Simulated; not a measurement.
**What LiCaF3 (Pm-3m) distorts into**

Which phase does LiCaF3 (Pm-3m) fall into along its unstable mode, and how much energy does it gain?

Main program and level: unnamed code; DFT PBE+D3(BJ), scalar-relativistic, plane waves, PAW.

**1. The starting structure**

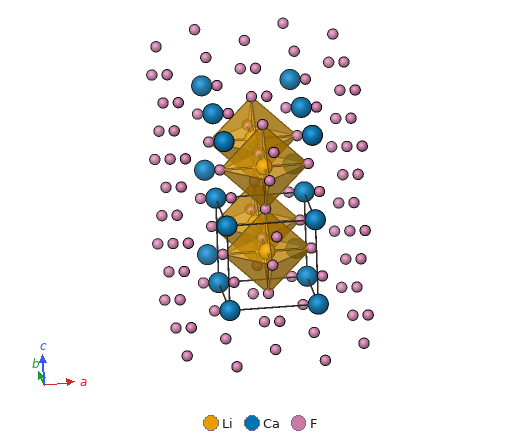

The cell as given, slightly off an axis (lithium orange, calcium blue, fluorine pink). 1×2×2 cells are drawn. Some periodic images of atoms are drawn too.

**2. Linear response at the zone centre**

The cell comes from relaxations at this level that are not shown. The zone centre is the only wavevector solved here; it holds the modes that light can see, as far as symmetry allows. The response to a homogeneous field gives the Born charges and the dielectric tensor, and its change with displacement the Raman tensors.

The input, input.yaml:

```yaml
crystal:
  lattice:
    - [3.7200041892, 0.0, 0.0]
    - [0.0, 3.7200041892, 0.0]
    - [0.0, 0.0, 3.7200041892]
  atoms:
    - { symbol: Li, position: [0.5, 0.5, 0.5] }
    - { symbol: Ca, position: [0.0, 0.0, 0.0] }
    - { symbol: F, position: [0.0, 0.5, 0.5] }
    - { symbol: F, position: [0.5, 0.5, 0.0] }
    - { symbol: F, position: [0.5, 0.0, 0.5] }
kpoints:
  mp_grid: { grid: [8, 8, 8] }
hamiltonian:
  xc: pbe
  dispersion: d3bj
scf:
  occupations: { method: fixed }
output:
  eigenvalues: true
phonons:
  method: dfpt
  dielectric: true
  rigid_motions: translations
  raman: true
```

Run with:

```sh
dft run input.yaml --threads 4 --pin off --max-ram 7168MiB --backend cpu --events-out ev --progress --plain --runs-dir out
```

Numbers of over 12 decimals in the logs are rounded to 6 here.

Output:

```text
Engine: dft, aarch64-unknown-linux-gnu
Pseudopotentials: kind: paw
Pseudopotential: Li, paw, valence charge 3, recommended cutoff 420 eV (normal), Li.paw
Pseudopotential: Ca, paw, valence charge 10, recommended cutoff 420 eV (normal), Ca.paw
Pseudopotential: F, paw, valence charge 7, recommended cutoff 420 eV (normal), F.paw
Functional definition: PBE
  parameter kappa = 0.804
  parameter beta = 0.066725
  exchange = pbe_x(kappa = kappa, mu = beta*pi^2/3)
  correlation = pbe_c(beta = beta)
Crystal: 5 atoms, lattice volume = 51.479 Å³
Basis set: ecut = 420 eV, 1021 PW (Γ), exchange–correlation on 50×50×50 points (8 copies of the dense FFT grid, shifted against one another)
Bands: 22, of which v1, the nominal top of the filled ones, is band 17 counted from 1 (16 counted from 0)
Symmetry: 48 space group operations
k-points: 170 of 512 (irreducible under 2 space group operations, time reversal used)
Non-local potential: Li, projectors of the file, l = 0: 3, l = 1: 2, l = 2: 1
Non-local potential: Ca, projectors of the file, l = 0: 3, l = 1: 2, l = 2: 2
Non-local potential: F, projectors of the file, l = 0: 2, l = 1: 2, l = 2: 1
PAW form: soft (Blöchl's): semilocal exchange-correlation on the pseudo side does not see the compensation charge
PAW one-centre angular grid: Li, 110 points (default); XC on 64 Gauss nodes
PAW one-centre angular grid: Ca, 110 points (default); XC on 64 Gauss nodes
PAW one-centre angular grid: F, 110 points (default); XC on 64 Gauss nodes
Initial density: superposition of atomic densities (neutral atoms: chi_scale 0, normalization atom), corrected by the library's trained network
Initial wavefunctions: pseudopotential atomic-orbital guess
Functional: x = pbe(κ = 0.804, μ = 0.219515), c = pbe(β = 0.066725)
SCF iter   1: F=—  HF=-4455.952724 eV  |F-HF|=—  |Δ(HF+E_count)|=         —  Δρ=1.88e-3  dr2=9.82e-4  ethr=1.77e-3  ⟨swp⟩=4.6  Hψ=17241  notcnv=0  defer=381
preconditioner: auto → Resta (q_TF=auto, 2.546 Å⁻¹)  ε∞=3.8  [insulator: Δε(μ)=6.535 eV  Ē_g=16.815 eV  n_scr=18 (ndim 8)  ℏωp=28.3 eV  f_vac=0.005  ε∞_Penn≈3.8]
SCF iter   2: F=—  HF=-4455.952677 eV  |F-HF|=—  |Δ(HF+E_count)|=   4.70e-5  Δρ=9.93e-4  dr2=5.76e-4  ethr=2.89e-6  ⟨swp⟩=2.1  Hψ=6853  notcnv=0  defer=501
SCF iter   3: F=—  HF=-4455.952771 eV  |F-HF|=—  |Δ(HF+E_count)|=   9.43e-5  Δρ=9.26e-4  dr2=2.67e-4  ethr=1.69e-6  ⟨swp⟩=2.2  Hψ=6498  notcnv=0  defer=498
SCF iter   4: F=—  HF=-4455.952696 eV  |F-HF|=—  |Δ(HF+E_count)|=   7.50e-5  Δρ=1.40e-4  dr2=1.50e-5  ethr=7.87e-7  ⟨swp⟩=2.1  Hψ=5792  notcnv=0  defer=364
SCF iter   5: F=—  HF=-4455.952695 eV  |F-HF|=—  |Δ(HF+E_count)|=   5.93e-7  Δρ=4.52e-5  dr2=1.05e-6  ethr=4.40e-8  ⟨swp⟩=3.0  Hψ=7348  notcnv=0  defer=199
SCF iter   6: F=—  HF=-4455.952697 eV  |F-HF|=—  |Δ(HF+E_count)|=   1.47e-6  Δρ=9.20e-6  dr2=2.27e-8  ethr=3.09e-9  ⟨swp⟩=2.0  Hψ=6382  notcnv=0  defer=204
SCF iter   7: F=—  HF=-4455.952697 eV  |F-HF|=—  |Δ(HF+E_count)|=   2.82e-8  Δρ=8.35e-7  dr2=2.76e-10  ethr=6.68e-11  ⟨swp⟩=2.0  Hψ=6460  notcnv=0  defer=204
SCF iter   8: F=-4455.952697 eV  HF=-4455.952697 eV  |F-HF|=2.55e-11  |Δ(HF+E_count)|=  3.56e-10  Δρ=2.49e-7  dr2=3.46e-11  ethr=1.00e-12  ⟨swp⟩=11.2  Hψ=22474  notcnv=0
SCF 1 converged in 8 iterations: F = -4455.952697 eV  dr2 = 3.46e-11
  greatest PAW one-centre occupation: 1.000 electrons in one spin orbital (limit 2), on the Li atom at site 0 (counted from 0), in its partial waves of l = 0
DFPT response loops at Γ: preconditioner auto → none (the input reference at scf.mixing.eps_inf says where Resta's filter doesn't serve); β = 0.50; Broyden in place of MSR1
── the response to a field inside a basis, on 8×8×8 k-points: an SCF that follows is theirs, and a resumed run solves both again ──
Bands: 18, of which v1, the nominal top of the filled ones, is band 17 counted from 1 (16 counted from 0)
k-points: 20 of 512
Initial density: handed on by an earlier stage of this run
Initial wavefunctions: pseudopotential atomic-orbital guess (no wavefunctions were taken with the density)
Eigensolver: Dense (20 Hₖ)
SCF iter   1: F=—  HF=-4455.949998 eV  |F-HF|=—  |Δ(HF+E_count)|=         —  Δρ=6.64e-4  dr2=4.07e-5  ethr=1.00e-1
preconditioner: auto → Resta (q_TF=auto, 2.546 Å⁻¹)  ε∞=4.0  [insulator: Δε(μ)=6.727 eV  Ē_g=16.288 eV  n_scr=18 (ndim 8)  ℏωp=28.3 eV  f_vac=0.002  ε∞_Penn≈4.0]
SCF iter   2: F=—  HF=-4455.949993 eV  |F-HF|=—  |Δ(HF+E_count)|=   5.09e-6  Δρ=2.50e-4  dr2=9.95e-6  ethr=1.20e-7
SCF iter   3: F=—  HF=-4455.949994 eV  |F-HF|=—  |Δ(HF+E_count)|=   1.14e-6  Δρ=1.18e-4  dr2=1.64e-6  ethr=2.93e-8
SCF iter   4: F=—  HF=-4455.949994 eV  |F-HF|=—  |Δ(HF+E_count)|=   3.30e-7  Δρ=4.43e-6  dr2=4.94e-9  ethr=4.82e-9
SCF iter   5: F=—  HF=-4455.949994 eV  |F-HF|=—  |Δ(HF+E_count)|=   3.79e-9  Δρ=6.22e-7  dr2=2.29e-10  ethr=1.45e-11
SCF iter   6: F=-4455.949994 eV  HF=-4455.949994 eV  |F-HF|=4.55e-12  |Δ(HF+E_count)|=  5.91e-11  Δρ=1.39e-7  dr2=1.39e-11  ethr=1.00e-12
SCF 1 converged in 6 iterations: F = -4455.949994 eV  dr2 = 1.39e-11
DFPT response loops at Γ: mixed as the last ones told, above
DFPT response loops at Γ: mixed as the last ones told, above
DFPT response loops at Γ: mixed as the last ones told, above
SCF converged after 8 iterations
Free energy (F): -4455.952697 eV
Harris-Foulkes:  -4455.952697 eV  (|F-HF|=2.55e-11)
Internal energy: -4455.952697 eV  (E = F + TS)
E sigma→0 (E₀):  -4455.952697 eV
Fermi energy:    4.331877 eV
--- Per-component energies (eV) ---
  E_band       = -263.873452
  E_kinetic    = 924.389596
  E_local      = -2194.379450  (includes V_loc(G=0)·N_el)
  E_nonlocal   = 250.491228
  E_hartree    = 763.919490
  E_xc         = -390.870620
  E_vxc        = -496.454817  (∫ρ·V_xc dr)
  E_paw        = -1481.306525  (= ΣΔE_a)
  E_vpaw       = -275.765045  (= ΣTr[D̂ρ^β])
  E_aug_tail   = 0.006218  (compensation charges beyond the density's cutoff)
  E_ewald      = -2327.305545
  E_disp       = -0.897088  (pairwise vdW)
  E_smearing   = -0.000000  (= −TS)
  E_closure    = 0.000000  (closes the sum)
  Σ components = -4455.952697   (vs F -4455.952697, Δ=0.00e0)
--- Band table (eV; the first three rows and the last of 170) ---
  k-point 0: bands = [... 13 lower, 3.4745, 4.2156, 4.2156, 4.2156, 10.8942, 10.8942, 11.4632, 12.5407, ... 1 higher]
  k-point 1: bands = [... 13 lower, 3.4221, 4.0654, 4.1689, 4.1689, 11.0618, 11.0661, 11.7852, 12.5623, ... 1 higher]
  k-point 2: bands = [... 13 lower, 3.2928, 3.7061, 4.0557, 4.0557, 11.4596, 11.4926, 12.6153, 12.6805, ... 1 higher]
  k-point 169: bands = [... 13 lower, 4.2043, 4.3319, 4.3319, 4.3319, 11.9420, 11.9420, 11.9420, 13.3705, ... 1 higher]
--- Phonons (Γ-DFPT): 4 representative perturbations + reference, on 170 of 512 k-points (Σ response iterations 15) ---
  k mesh reduced under 2 symmetry operations, with k and −k counted as one. Each operation leaves every solved perturbation unchanged. A smaller set is not considered because the run solves the response to a homogeneous field
  ASR residual: 4.720e-3 → 0.000e0 eV/Å²; symmetrization residual: 1.071e-6 eV/Å²
  pairwise dispersion correction: d3bj (s6 = 1.0, s8 = 0.7875, a1 = 0.4289, a2_bohr = 4.4407), with the weights of each atom's references fixed at the reference crystal's, and the forces and stress that the weights' published response gives there kept as a pressure on the atom's counted neighbours (hamiltonian.dispersion)
  ASR residual per site (eV/Å²): 4.72e-3 6.72e-5 4.18e-3 4.18e-3 4.18e-3
  Γ frequencies (cm⁻¹): -68.85 -68.85 -68.85 0.00 0.00 0.00 130.88 130.88 130.88 372.15 372.15 372.15 567.27 567.27 567.27
  ε∞ (high-frequency dielectric tensor):
        2.445607    -0.000000     0.000000
        0.000000     2.445607    -0.000000
        0.000000     0.000000     2.445607
  softest optical mode at Γ: -68.85 cm⁻¹; the repairs (sum rule, projections) moved no ω² at Γ by more than (13.62 cm⁻¹)²
  Born effective charges Z* (e; rows j = field, columns β = displacement):
    site 0:
         0.97967    0.00000   -0.00000
        -0.00000    0.97967    0.00000
         0.00000   -0.00000    0.97967
    site 1:
         2.52667    0.00000    0.00000
        -0.00000    2.52667    0.00000
         0.00000   -0.00000    2.52667
    site 2:
        -1.07121   -0.00000    0.00000
         0.00000   -1.21757    0.00000
         0.00000   -0.00000   -1.21757
    site 3:
        -1.21757    0.00000    0.00000
         0.00000   -1.21757    0.00000
         0.00000    0.00000   -1.07121
    site 4:
        -1.21757    0.00000    0.00000
        -0.00000   -1.07121    0.00000
         0.00000   -0.00000   -1.21757
  Z* charge neutrality: 1.465e-4 e pre-enforcement
  k-mesh period / interband length: 29.8 Å / 0.85 Å = 35.05 at k = (0.0000, 0.0000, 0.0000), direct gap 6.679 eV — 14 or more, which is no proof of convergence
  Raman tensors (in the event stream and the table raman_tensors.tsv): an entry may err by 2.7e-4 Å², one of the second-order susceptibility by 1.0e-19 pm/V (basis, points and sum rule); their sum over the sites missed zero by 3.590e-21 Å² ahead of its enforcement
  optical modes at Γ without the LO–TO term, one row a degenerate level:
      ω (cm⁻¹)  modes    IR ((D/Å)²/amu)  static Raman (Å⁴/amu)  depolarisation
        -68.85      3            22.4438                 0.0000               —
        130.88      3             0.0000                 0.0000               —
        372.15      3             2.2206                 0.0000               —
        567.27      3            10.9138                 0.0000               —
  optical modes at Γ + LO–TO along q̂ = [1.0000, 0.0000, 0.0000]:
      ω (cm⁻¹)  modes    IR ((D/Å)²/amu)  static Raman (Å⁴/amu)  depolarisation
        -68.85      2            14.9626                 0.0000               —
        130.88      3             0.0000                 0.0000               —
        284.94      1             2.6773                 0.0000               —
        372.15      2             1.4804                 0.0000               —
        398.99      1             1.6250                 0.0000               —
        567.27      2             7.2758                 0.0000               —
        645.04      1             7.5571                 0.0000               —
  optical modes at Γ + LO–TO along q̂ = [0.0000, 1.0000, 0.0000]:
      ω (cm⁻¹)  modes    IR ((D/Å)²/amu)  static Raman (Å⁴/amu)  depolarisation
        -68.85      2            14.9626                 0.0000               —
        130.88      3             0.0000                 0.0000               —
        284.94      1             2.6773                 0.0000               —
        372.15      2             1.4804                 0.0000               —
        398.99      1             1.6250                 0.0000               —
        567.27      2             7.2758                 0.0000               —
        645.04      1             7.5571                 0.0000               —
  optical modes at Γ + LO–TO along q̂ = [0.0000, 0.0000, 1.0000]:
      ω (cm⁻¹)  modes    IR ((D/Å)²/amu)  static Raman (Å⁴/amu)  depolarisation
        -68.85      2            14.9626                 0.0000               —
        130.88      3             0.0000                 0.0000               —
        284.94      1             2.6773                 0.0000               —
        372.15      2             1.4804                 0.0000               —
        398.99      1             1.6250                 0.0000               —
        567.27      2             7.2758                 0.0000               —
        645.04      1             7.5571                 0.0000               —
```

It took 4.3 min on 4 threads of Arm Neoverse N1, shared host; peak memory 0.95 GiB.

The column dr2 measures how far the density is from self-consistency, as an energy; F and HF (Harris–Foulkes) agree once it is small.

Numbers from this step:

```
gap on the k-mesh                                       : 6.562 eV
volume per atom                                         : 10.30 Å³
sum-rule residual before enforcement                    : 0.004720 eV/Å²
miss of the charge sum rule                             : 1.46e-4 e
point group                                             : m-3m
highest optical mode at the zone centre (no LO-TO term) : 567.3 cm⁻¹
lowest optical zone-centre mode                         : -68.85 cm⁻¹
mean high-frequency dielectric constant                 : 2.446
largest Born charge (third of the trace)                : 2.527 e
top of the zone-centre spectrum with the field          : 645.0 cm⁻¹
```

Without the LO-TO term. Patterns of degenerate modes are one choice out of their space. The modes at Γ (shares of kinetic energy by element, %) (negative means imaginary):

```tsv
mode	frequency (cm⁻¹)	symmetry	Li %	Ca %	F %
1	-68.8	T1u	1	59	40
2	-68.8	T1u	1	59	40
3	-68.8	T1u	1	59	40
4	0.0	acoustic	7	39	55
5	0.0	acoustic	7	39	55
6	0.0	acoustic	7	39	55
7	130.9	T2u	0	0	100
8	130.9	T2u	0	0	100
9	130.9	T2u	0	0	100
10	372.1	T1u	25	2	73
11	372.1	T1u	25	2	72
12	372.1	T1u	25	2	72
13	567.3	T1u	67	0	33
14	567.3	T1u	67	0	33
15	567.3	T1u	67	0	33
```

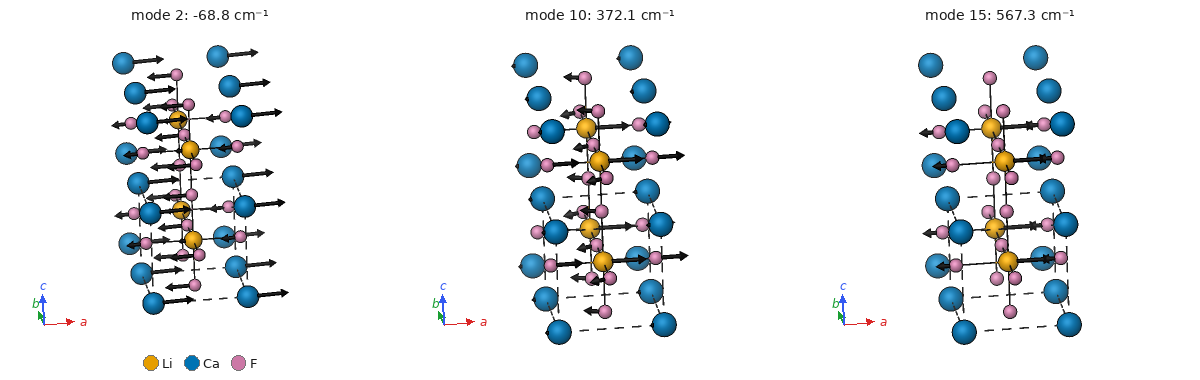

Displacement patterns of modes 2, 10 and 15 at Γ; arrows are exaggerated. 1×2×2 cells are drawn. Some periodic images of atoms are drawn too.

Before it was imposed, the acoustic sum rule was missed by 0.0047 eV/Å² and the charge sum rule by 1.5e-4 e. Small misses are needed for a sound result but don't prove that mesh and cutoff are converged. The lowest optical mode is imaginary, 68.8i cm⁻¹, so the energy falls along it.

**3. The mode frozen in, largest atomic shift 0 Å**

The mode followed lies at Γ with frequency 68.8i cm⁻¹ and is 3-fold degenerate, the softest among the wavevectors solved. At small amplitude the distorted cell has space group no. 38 by a symmetry search on the positions. The undistorted cell that holds it gives the zero of energy on the same k mesh.

Edit input.yaml of step 2 so:

```diff
@@ -17,9 +17,6 @@
 scf:
-  occupations: { method: fixed }
+  occupations: { method: gaussian, width: 0.02 }
 output:
+  forces: true
+  stress: true
   eigenvalues: true
-phonons:
-  method: dfpt
-  dielectric: true
-  rigid_motions: translations
-  raman: true
```

Output:

```text
[...]
Crystal: 5 atoms, lattice volume = 51.479 Å³
Basis set: ecut = 420 eV, 1021 PW (Γ), exchange–correlation on 50×50×50 points (8 copies of the dense FFT grid, shifted against one another)
Bands: 22, of which v1, the nominal top of the filled ones, is band 17 counted from 1 (16 counted from 0)
Symmetry: 48 space group operations
[...]
k-points: 35 of 512
[...]
--- Band table (eV; the first three rows and the last of 35) ---
  k-point 0: bands = [... 13 lower, 3.4745, 4.2156, 4.2156, 4.2156, 10.8943, 10.8943, 11.4632, 12.5408]
  k-point 1: bands = [... 13 lower, 3.4220, 4.0654, 4.1688, 4.1688, 11.0619, 11.0662, 11.7853, 12.5624]
  k-point 2: bands = [... 13 lower, 3.2927, 3.7061, 4.0557, 4.0557, 11.4597, 11.4927, 12.6154, 12.6806]
  k-point 34: bands = [... 13 lower, 4.2043, 4.3318, 4.3318, 4.3318, 11.9421, 11.9421, 11.9421, 13.3705]
[key lines of the parts left out:]
SCF converged after 7 iterations
Free energy (F): -4455.952697 eV
Fermi energy:    7.613072 eV
P = ⅓ Tr σ = -0.0051 GPa (-0.051 kbar)
```

Run time: 2.8 s. Hardware: 4 threads; peak memory 0.32 GiB; 4.6 s of CPU time.

Numbers from this step:

```yaml
pressure: -0.005114 GPa
energy_from_the_undistorted_cell: 0 meV/atom
```

At this level the gap is 6.56 eV on the k-mesh of the self-consistent run, which can miss the band edges.

**4. The mode frozen in, largest atomic shift 0.14 Å**

The atoms are moved along the unstable eigenvector, the largest shift by 0.14 Å, with the cell fixed.

input.yaml, the sections that differ from step 3:

```yaml
crystal:
  lattice:
    - [3.7200041892, 0.0, 0.0]
    - [0.0, 3.7200041892, 0.0]
    - [0.0, 0.0, 3.7200041892]
  atoms:
    - { symbol: Li, position: [0.5, 0.4935529152, 0.4935529152] }
    - { symbol: Ca, position: [0.0, 0.0266115156, 0.0266115156] }
    - { symbol: F, position: [0.0, 0.4792825669, 0.4792825669] }
    - { symbol: F, position: [0.5, 0.4792825669, -0.0123482619] }
    - { symbol: F, position: [0.5, -0.0123482619, 0.4792825669] }
# kpoints, hamiltonian, scf, output: as in step 3
```

Output:

```text
[...]
Crystal: 5 atoms, lattice volume = 51.479 Å³
Basis set: ecut = 420 eV, 1021 PW (Γ), exchange–correlation on 50×50×50 points (8 copies of the dense FFT grid, shifted against one another)
Bands: 22, of which v1, the nominal top of the filled ones, is band 17 counted from 1 (16 counted from 0)
Symmetry: 4 space group operations
[...]
k-points: 105 of 512 (time reversal used)
[...]
--- Band table (eV; the first three rows and the last of 105) ---
  k-point 0: bands = [... 13 lower, 3.4230, 4.1596, 4.1684, 4.1781, 11.0661, 11.1088, 11.4498, 12.6486]
  k-point 1: bands = [... 13 lower, 3.3677, 4.0239, 4.1134, 4.1283, 11.2005, 11.2818, 11.7595, 12.6843]
  k-point 2: bands = [... 13 lower, 3.2641, 3.6701, 4.0019, 4.0116, 11.5547, 11.6843, 12.5892, 12.7457]
  k-point 104: bands = [... 13 lower, 4.1743, 4.2084, 4.2720, 4.3036, 12.0267, 12.0596, 12.1050, 13.4705]
[key lines of the parts left out:]
SCF converged after 7 iterations
Free energy (F): -4455.956567 eV
Fermi energy:    7.684873 eV
P = ⅓ Tr σ = 1.2200 GPa (12.200 kbar)
```

Elapsed: 7.5 s, on 4 threads; peak memory 0.42 GiB.

Numbers from this step:

```yaml
pressure: 1.220 GPa
gap_on_the_k_mesh: 6.763 eV
energy_from_the_undistorted_cell: -0.774 meV/atom
```

The energy, extrapolated to zero smearing, is -0.77 meV/atom against the undistorted cell.

The run ends at a pressure of 1.22 GPa, with forces up to 0.062 eV/Å.

**5. Energy along the mode, all amplitudes (two of the runs are shown above)**

An imaginary frequency means negative curvature, so the energy should fall and then rise again as anharmonic terms take over.

Numbers from this step:

| Item | Value |
| --- | --- |
| depth at the lowest point sampled | 0.774 meV/atom |
| largest atomic shift at that point | 0.14 Å |

Energy from the parent against largest atomic shift:

```tsv
largest atomic shift (Å)	energy from the parent (meV/atom)
0.000	0
0.040	-0.178
0.080	-0.592
0.140	-0.774
0.220	3.97
0.320	34.3
```

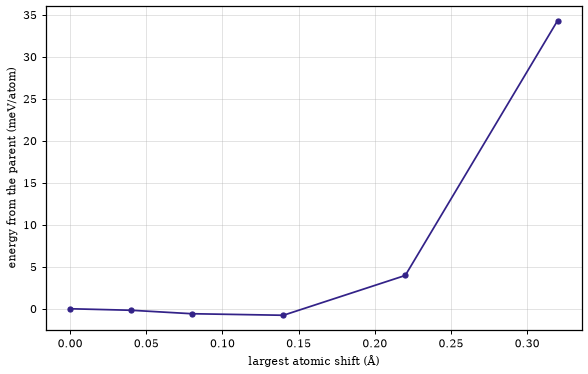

Energy from the parent against largest atomic shift.

Displacement at unit largest shift by atom:

```tsv
atom	x (Å)	y (Å)	z (Å)	size
Li1	0.000	-0.171	-0.171	0.242
Ca2	0.000	0.707	0.707	1.000
F3	0.000	-0.550	-0.550	0.778
F4	0.000	-0.550	-0.328	0.640
F5	0.000	-0.328	-0.550	0.640
```

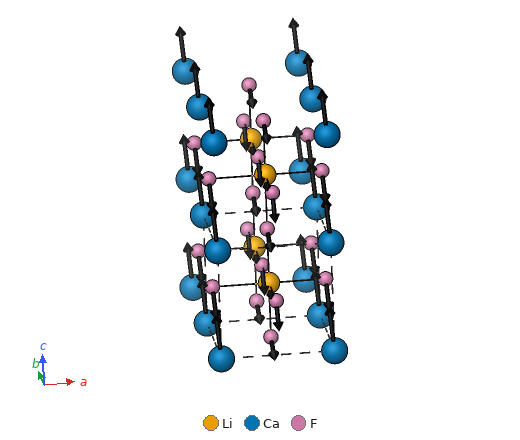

Displacement at unit largest shift as arrows, the longest 1.000 Å. 1×2×2 cells are drawn. Some periodic images of atoms are drawn too.

The lowest of the steps tried is at 0.14 Å, 0.774 meV/atom below the parent; the bottom of the well need not coincide with a step.

(Continued in part 2 of 3.)

[Logs are printed without paths, hosts, clocks, repeated set-up lines and the standing remarks that a program may print on its own settings, such as how far it seeks lower states.]

[Hosts, paths, dates, database ids (printed as entryN), source tags and the programs' standing remarks are cut or masked in the printed files.]
